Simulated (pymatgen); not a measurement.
# Reading strain from powder lines: Ba₄Cl₆O

Ba₄Cl₆O, hexagonal, space group P6₃mc (No. 186), with a = 9.970 Å and c = 7.490 Å. Kinematic patterns for X-rays of 1.39222 Å, computed for this cell and for copies with all axes scaled by −1.0 % and +0.5 %.

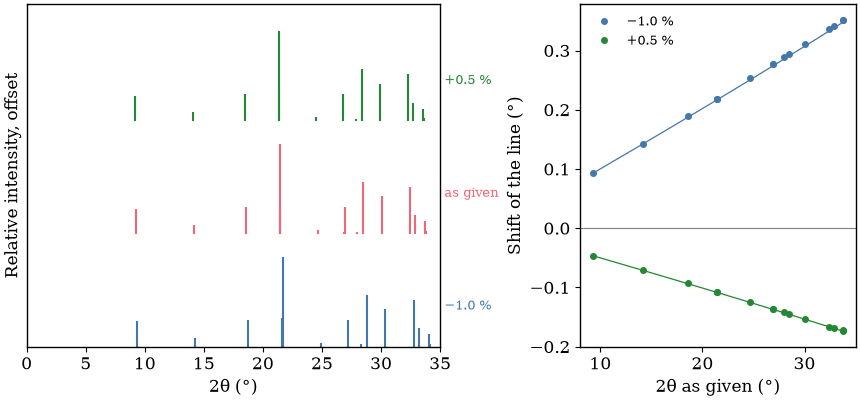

When every axis shrinks by 1.0 %, (100) at 9.25° moves by 0.09° and (310) at 33.80° by 0.35°. Differentiating Bragg's law gives Δ(2θ) = −2 tan θ · Δd/d (the curves on the right), so the same strain shifts lines at high angles most. That's why lattice constants are best taken from them.

What the underlying runs cost (pymatgen, X-ray powder pattern, Ba4Cl6O): 3 runs, 1.2 s each, on 1 thread of Arm Neoverse V2, shared host.
